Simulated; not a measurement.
# The self-interstitial H_i (6-fold void) in AlH3 (Fd-3m) at charge +1, part 2 of 2

How does the lattice of AlH3 (Fd-3m) respond to H_i (6-fold void) at charge +1, and which states lie at the filling edge? The model is a cell of 64 host atoms with 1 H put in.

Plane-wave PAW DFT, PBEsol; relaxation and single points of a defect supercell at fixed charge in a uniform background.

So far: Set-up; Relaxation, PBEsol.

## Step 2: Relaxation, PBEsol (continued)

Level of this step: plane-wave PAW DFT, PBEsol; relaxation of all atoms of a defect supercell at fixed charge in a uniform background.

Step by step:

```tsv
step	energy less that of the first step (eV)	largest force component (eV/Å)
1	0.0000	0.8409
2	-0.5405	0.4202
3	-0.5754	0.0736
4	-0.6111	0.0534
5	-0.5966	0.0564
6	-0.6194	0.0147
7	-0.6198	0.0032
8	-0.6200	0.0031
9	-0.6201	0.0020
```

Relaxation step 5 was tried and not accepted.

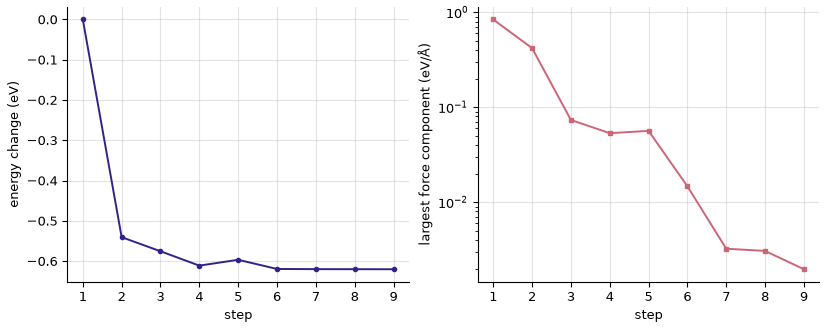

Energy and largest force along the relaxation.

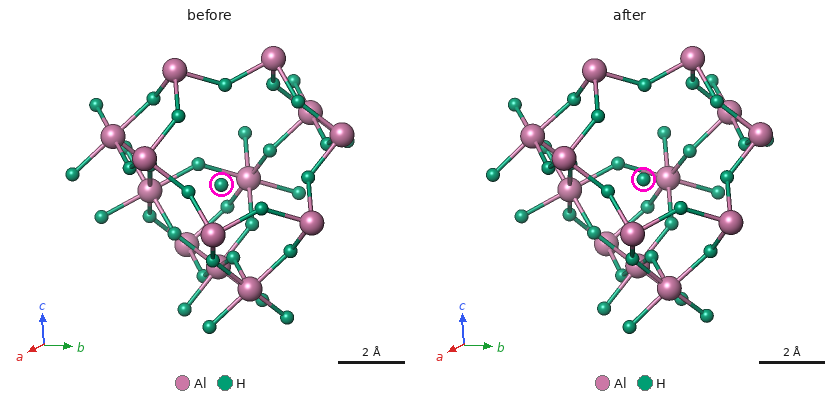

Before and after: the atoms that start within 5 Å of the centre. H65, which moves most, is ringed if it is among them.

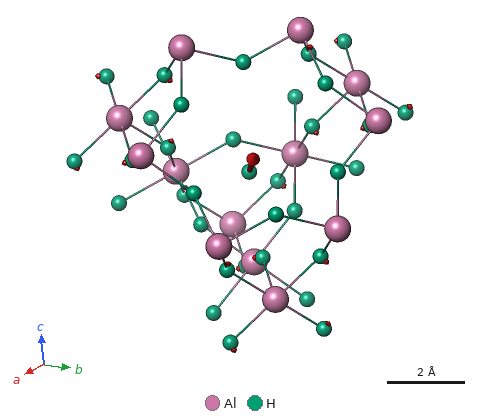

Displacements in the relaxation from the typed sites near the centre, exaggerated, the mean shift taken out; the longest in the cell stands for 0.40 Å.

The atoms that moved most (Å, from the sites as typed, ahead of the random displacement, the mean shift of all atoms taken out):

```tsv
atom	dx	dy	dz	length
H65	0.233	0.232	0.230	0.401
H31	-0.037	0.003	0.020	0.042
H22	0.020	-0.037	0.003	0.042
H37	0.003	0.020	-0.037	0.042
H55	-0.031	-0.011	0.024	0.041
H46	0.024	-0.031	-0.011	0.041
H61	-0.011	0.024	-0.031	0.041
H45	0.026	-0.024	-0.014	0.038
```

The largest force component ends at 0.0020 eV/Å, within the tolerance of 0.02 eV/Å. The energy fell by 0.62 eV, counted from the randomly displaced start.

Neighbours of H65 at the end:

```tsv
atom	distance (Å)
H21	2.399
H30	2.401
H39	2.402
H52	2.626
H60	2.626
H44	2.627
Al12	3.157
Al8	3.158
Al4	3.158
H33	3.174
H25	3.175
H17	3.176
```

## Step 3: Levels and charges at this geometry

Defect states can disperse in a cell of this size, so the energy is taken again at a 2×2×2 shifted mesh, on the relaxed structure. This run also reports how far each state near the gap is spread, and the spin density at the nuclei.

The sampling is now a 2×2×2 shifted mesh.

Contents of qp1_M2.point/input.yaml:

```yaml
crystal:
  checkpoint: "../qp1_M2.relax.run"
  host: checkpoint
total_charge: 1
basis:
  ecutwfc: 420
  xc_grid: 2
hamiltonian:
  xc: pbesol
kpoints:
  mp_grid: { grid: [2, 2, 2], shift: [0.5, 0.5, 0.5] }
magnetization:
  spin_polarized: true
  initial_magnetization: 2
  spin_locking: { lock_magnetization: hard }
scf:
  occupations: { method: fermi_dirac, width: 0.01 }
  max_iter: 60
output:
  forces: true
  eigenvalues: true
  charged_corrections:
    epsilon: 3.61
    static_epsilon: 7.73
    defect_position: [0.93009, 0.93009, 0.93009]
  eigenstates: { localisation: true }
  populations: true
  efg: {}
  band_densities: [{ bands: [v1, v1] }, { bands: [c1, c1] }]
  write_density: true
  write_potential: true
  volumetric_format: npy
checkpoint:
  read: "../qp1_M2.relax.run"
  write: "../qp1_M2.point.run"
  compress: false
  write_wavefunctions: false
  write_every: 100000
```

The run is started by

```bash
$ dft run input.yaml --threads 4 --pin off --max-ram 7536MiB --backend cpu --events-out ev --progress --plain --runs-dir out
```

Numbers of over 12 decimals in the logs are rounded to 6 here.

Log:

```text
[...]
crystal.checkpoint: the structure is that of <dir>, a `relax` run, at its step 9: its result, under pbesol at a charge of 1 e; 65 atoms read, 0 with a starting moment; crystal.structure_sha256 for this input is
[...]
Crystal: 65 atoms, lattice volume = 734.122 Å³
Basis set: ecut = 420 eV, 14363 PW (Γ), exchange–correlation on 128×128×128 points (8 copies of the dense FFT grid, shifted against one another)
Bands: 114, of which v1, the nominal top of the filled ones, is band 48 counted from 1 (47 counted from 0)
Symmetry: 1 space group operations
[...]
k-points: 4 of 8 (time reversal used)
[...]
Stability of the state it starts from, as read at its close in the collinear treatment: not read negative (Ritz values of 1 − χ₀K, real part plus size of imaginary part, from 0.91 to 1.0, by its mixing steps under no symmetry); [...]
Starting moments: Σ|m| = 2 μB on 65 of 65 sites; this step starts from the density that it was given
[...]
iter 1 solved again at ethr=8.22e-6 eV; its pass at ethr=3.10e-3 eV (dr2=7.89e-3 eV) is discarded
[...]
SCF iter   7: F=-9156.198767 eV  HF=-9156.198767 eV  |F-HF|=7.49e-9  |Δ(HF+E_count)|=  3.27e-10  Δρ=8.02e-7 (↑3.25e-7 ↓8.02e-7)  dr2=1.10e-8  dr2_m=7.46e-10  M=2.000 μB ∫|m|=2.018 μB  ethr=1.04e-10  ⟨swp⟩=5.8  Hψ=3556  notcnv=0
SCF 1 converged in 7 iterations: F = -9156.198767 eV  dr2 = 1.10e-8
[...]
WARN: The input density's exchange-correlation potential varies sharply where the density is thin. Do not read a vacuum level from v_tot or v_xc, or from such a field of the output density. [...]
SCF converged after 7 iterations
[...]
Magnetization: 2.0000 μB (49.0000 up, 47.0000 down)
Absolute magnetization: 2.0182 μB (∫|ρ↑−ρ↓|, with the PAW one-centre terms)
[...]
Per-site moments (μB) at R_I (Å): [(0.000938057, 0.709689), (0.000934379, 0.709582), (0.000807641, 0.709673), [... 62 left out ...]
Free energy (F): -9156.198767 eV
[...]
Internal energy: -9156.190211 eV  (E = F + TS)
E sigma→0 (E₀):  -9156.194489 eV
Entropy (-TS):   -0.008556 eV (-0.132 meV/atom)
Fermi energy:    -0.598257 (↑ 1.289016, ↓ -0.598437) eV
[...]
--- Forces (eV/Å), atoms counted from 1 ---
  atom   1  Al     0.00013502    -0.00955196     0.00916367
  atom   2  Al     0.00091060    -0.00699659     0.00828639
  [... 1 atom left out ...]
  atom   4  Al    -0.00055488    -0.00814090     0.00695890
  [... 3 atoms left out ...]
  atom   8  Al     0.00649966    -0.00012630    -0.00784217
  [... 3 atoms left out ...]
  atom  12  Al    -0.00807035     0.00676441    -0.00046362
  [... 8 atoms left out ...]
  atom  21  H      0.01565429     0.05196962    -0.01189742
  [... 8 atoms left out ...]
  atom  30  H      0.05221359    -0.01135756     0.01544560
  [... 8 atoms left out ...]
  atom  39  H     -0.01128024     0.01486574     0.05167196
  [... 4 atoms left out ...]
  atom  44  H     -0.01066915     0.00737530     0.00653133
  [... 7 atoms left out ...]
  atom  52  H      0.00745467     0.00663439    -0.01117761
  [... 7 atoms left out ...]
  atom  60  H      0.00676120    -0.01070181     0.00760001
  [... 4 atoms left out ...]
  atom  65  H      0.00474331     0.00478110     0.00491504
  max |Σ_I F_I| component: 8.95e-6 eV/Å
--- PAW observables at the nuclei: V_zz in 10²¹ V/m², potentials from the cell's mean, atoms counted from 1 ---
  [... 6 lines on atoms farther from the defect left out ...]
  atom   4  Al V_zz =    +0.229304   η = 0.0448   by run symmetry: allowed
            electrostatic potential = -1221.389988 V   contact ρ = 10040.015290 e/Å³   contact ρ_s (e/Å³): all electrons +0.023928, valence +0.025029
  [... 6 lines on atoms farther from the defect left out ...]
  atom   8  Al V_zz =    +0.229421   η = 0.0522   by run symmetry: allowed
[...]
atom  12  Al V_zz =    +0.229554   η = 0.0491   by run symmetry: allowed
[...]
atom  21  H  V_zz =    +1.192874   η = 0.1986   by run symmetry: allowed
[...]
atom  30  H  V_zz =    +1.193291   η = 0.1985   by run symmetry: allowed
[...]
atom  39  H  V_zz =    +1.193387   η = 0.1985   by run symmetry: allowed
[...]
atom  44  H  V_zz =    +1.200377   η = 0.2140   by run symmetry: allowed
[...]
atom  52  H  V_zz =    +1.200526   η = 0.2140   by run symmetry: allowed
[...]
atom  60  H  V_zz =    +1.200558   η = 0.2139   by run symmetry: allowed
[...]
atom  65  H  V_zz =    +0.015930   η = 0.0014   by run symmetry: allowed
[...]
--- Charged-cell corrections in eV (Makov–Payne, q = +1.000 e, ε = 3.610 of the electrons, 7.730 with the ions) ---
[...]
E_corr1          = +0.627283  (monopole, q²α_M/2εL)
  F Makov-Payne    = n/a  (the rows are of the electrons' constant alone; dft place-levels tells what screens the charge)
[...]
--- Band table (eV; the first three rows and the last of 8) ---
[...]
[... further k-points left out ...]
--- Löwdin populations: 65 sites ---
  site symbol       q [e]    m [muB]
     0     Al      2.3022    -0.0004
     1     Al      2.3023    -0.0004
  [... 1 atom left out ...]
     3     Al      2.3119     0.0000
  [... 3 atoms left out ...]
     7     Al      2.3119     0.0000
  [... 3 atoms left out ...]
    11     Al      2.3119     0.0001
  [... 8 atoms left out ...]
    20      H      1.1843     0.0221
  [... 8 atoms left out ...]
    29      H      1.1843     0.0221
  [... 8 atoms left out ...]
    38      H      1.1843     0.0221
  [... 4 atoms left out ...]
    43      H      1.1832     0.0219
  [... 7 atoms left out ...]
    51      H      1.1832     0.0219
  [... 7 atoms left out ...]
    59      H      1.1832     0.0219
  [... 4 atoms left out ...]
    64      H      0.9674     0.9371
  spilling = 0.013693 (of n_electrons = 96.000000)
--- Band densities, each state counted as filled ---
  window                                       electrons  max residual (eV)  cut levels
  bands: [v1, v1]                    1.000000 + 1.000000             9.1e-8           0
  bands: [c1, c1]                    1.000000 + 1.000000             6.8e-5           0
```

Elapsed: 49 s, on 4 threads of Arm Neoverse V1, shared host; peak memory 2.1 GiB; 3.1 min of CPU time.

Reading the cycles: dr2 is the Hartree energy of the density residual (eV), the measure of convergence; HF is the Harris–Foulkes estimate of the energy, which meets the free energy F at convergence.

Under PBEsol at a 2×2×2 shifted mesh the largest force component on this structure is 0.05 eV/Å.

From eigenstates.tsv, first k-point; energies on the run's zero. The participation number counts the atoms that a state is spread over, of 65; bands count from 0.

```tsv
spin	band	energy (eV)	occupation	participation	largest share on	share
down	41	-1.617	1.00	35.2	H56	0.06
down	42	-1.611	1.00	31.0	H38	0.05
down	43	-1.078	1.00	39.7	H45	0.05
down	44	-1.062	1.00	34.2	H29	0.05
down	45	-1.062	1.00	35.5	H31	0.05
down	46	-0.634	0.97	55.8	H47	0.02
down	47	-0.560	0.02	55.7	H46	0.02
down	48	2.546	0.00	3.8	H65	0.50
down	49	3.264	0.00	56.4	Al14	0.03
down	50	3.265	0.00	56.5	Al13	0.03
down	51	3.416	0.00	44.1	H65	0.06
up	43	-1.480	1.00	7.6	H65	0.35
up	44	-1.135	1.00	39.0	H40	0.06
up	45	-1.135	1.00	39.1	H56	0.05
up	46	-0.925	1.00	12.1	H65	0.25
up	47	-0.713	1.00	55.8	H47	0.02
up	48	-0.642	1.00	55.7	H46	0.02
up	49	3.236	0.00	56.4	Al14	0.03
up	50	3.236	0.00	56.4	Al15	0.03
up	51	3.289	0.00	45.1	Al16	0.07
up	52	3.572	0.00	51.5	Al8	0.04
up	53	3.573	0.00	51.1	Al4	0.04
```

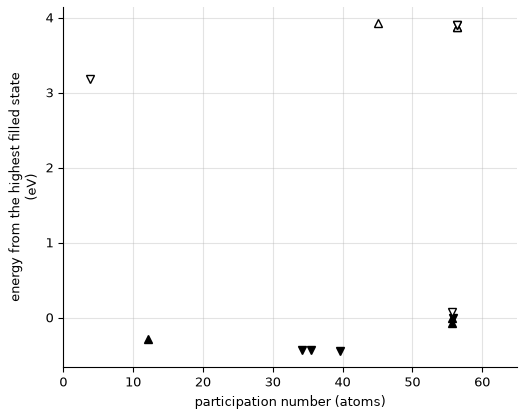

States next to the filling edge at the first k-point: energy against spread. Filled marks are occupied, open marks empty; triangles up and down are the spins.

Valence electrons by atom (Löwdin), nearest atoms first, with the excess over far atoms of the same element, which can also hold differences between inequivalent host sites (the log counts sites from 0):

```tsv
atom	distance from the centre (Å)	electrons	excess
H65	0.41	0.967	-0.218
H21	2.27	1.184	-0.001
H39	2.29	1.184	-0.001
H30	2.29	1.184	-0.001
H52	2.30	1.183	-0.002
H60	2.30	1.183	-0.002
H44	2.31	1.183	-0.002
Al12	2.83	2.312	0.011
```

The largest moments in the atoms' spheres: H65 0.72, H21 0.02, H30 0.02, H39 0.02, H33 0.02, H25 0.02 μB.

Isotropic hyperfine couplings from the contact spin densities (Fermi contact term with core polarisation, no dipolar part), the largest:

```tsv
atom	isotope	distance from the centre (Å)	contact spin density (e/Å³)	A (MHz)
H65	1H	0.41	2.03	672.8
H21	1H	2.27	0.0739	24.5
H30	1H	2.29	0.0739	24.5
H39	1H	2.29	0.0739	24.5
H33	1H	3.47	0.0647	21.4
H25	1H	3.47	0.0647	21.4
H17	1H	3.48	0.0647	21.4
H52	1H	2.30	0.0635	21.0
H60	1H	2.30	0.0635	21.0
H44	1H	2.31	0.0634	21.0
```

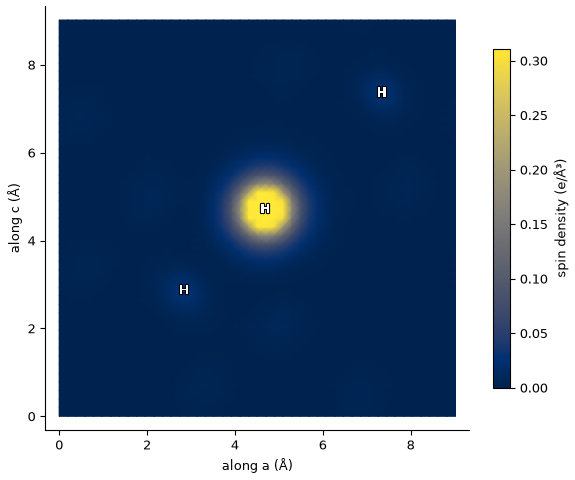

Spin density in the ac plane at fractional y = 0.930, through the centre, with atoms of H within 0.45 Å of it.

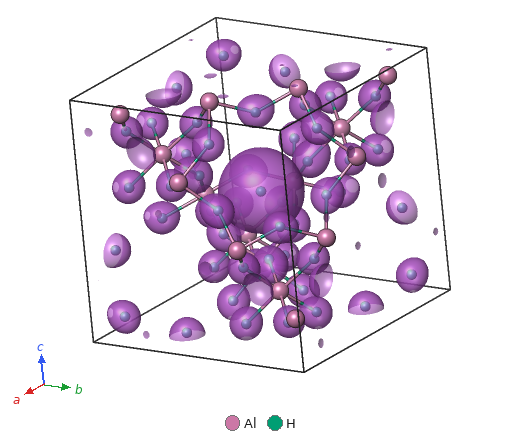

Surface of spin density = 0.0064 e/Å³, which holds about 70 % of the integral of its size. Bonds to atoms that aren't drawn are left out.

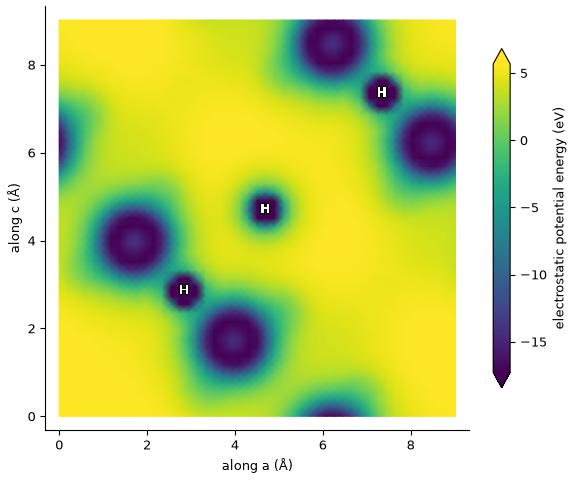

Electrostatic potential energy in the ac plane at fractional y = 0.930, through the centre, with atoms of H within 0.45 Å of it. With pseudopotentials it is smooth inside the atoms' cores, unlike the true potential.

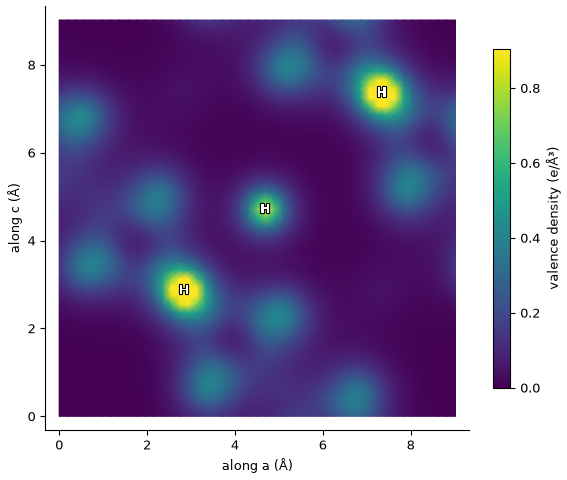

Valence density in the ac plane at fractional y = 0.930, through the centre, with atoms of H within 0.45 Å of it. It is the smooth field of the valence electrons, not physical close to the nuclei.

From the caveats of place-levels on the PBEsol run of this state at a 2×2×2 shifted mesh, each cut to its opening words:

- charge +1 (2 μB): it parts from the run at its places by a charge that spreads by about 4.4 Å along one vector (1.6 Å or more is wide), by its potential at epsilon 3.61, taken [...]
- charge +1 (2 μB): its alignment with the host at atomic sites is doubtful: the cell is too small to show whether the defect's potential has decayed: take a larger one
- charge +1 (2 μB): its sublattices stand up to 0.0361 Å off the host's, which by the two runs' forces adds about +0.01 eV to its energy against the host's, and moves the band [...]

## Step 4: Outcome

```
charge                                                                 : +1
total moment                                                           : 2.00 μB, locked in the input
energy over the lowest state of this charge, uncorrected               : 3.35 eV
energy gained in the first finished relaxation of this state as set up : 0.62 eV, from the start as set up
largest displacement from the places given at the start                : 0.40 Å
neighbours of H65                                                      : H 2.40, H 2.40, H 2.40, H 2.63, H 2.63, H 2.63 Å
states at the filling edge                                             : filled in part
largest moment in an atom's sphere                                     : 0.72 μB on H65
```

In words: At charge +1 the cell relaxes by 0.62 eV from its start (a figure that depends in part on that start) in its first finished relaxation; after the last one (PBEsol) atoms stand up to 0.40 Å from the places given at the start. place-levels (PBEsol) holds charge +1 at 0 μB (lowest) and 2 μB (3.33 eV over the lowest), and puts (+1/0) at 2.75 eV (no change of the lowest state) above the valence top, with a gap of 2.94 eV. Another run of this charge, with another spin or start, lies 3.35 eV lower under PBEsol at a 2×2×2 shifted mesh, so this is not the ground state. The energy fell by 0.620 eV from the randomly displaced start; against the sites as typed, H65 ends farthest off, by 0.40 Å, once the mean shift is taken out. Under PBEsol at a 2×2×2 shifted mesh, some levels at the filling edge are filled in part, under a smearing of 0.01 eV. Keep in mind: PBEsol makes the gap too small and tends to spread out bound carriers.

[Logs are printed without paths, hosts, clocks, repeated set-up lines and the standing remarks that a program may print on its own settings, such as how far it seeks lower states.]

[Hosts, paths, dates, database ids (printed as entryN), source tags and the programs' standing remarks are cut or masked in the printed files.]

[A defect's name tells the site on which it was built; relaxed atoms can leave that site.]

[For some hosts the program warned that the k-mesh of the response run may be too coarse for force constants and the static dielectric constant; such warnings are not shown here.]
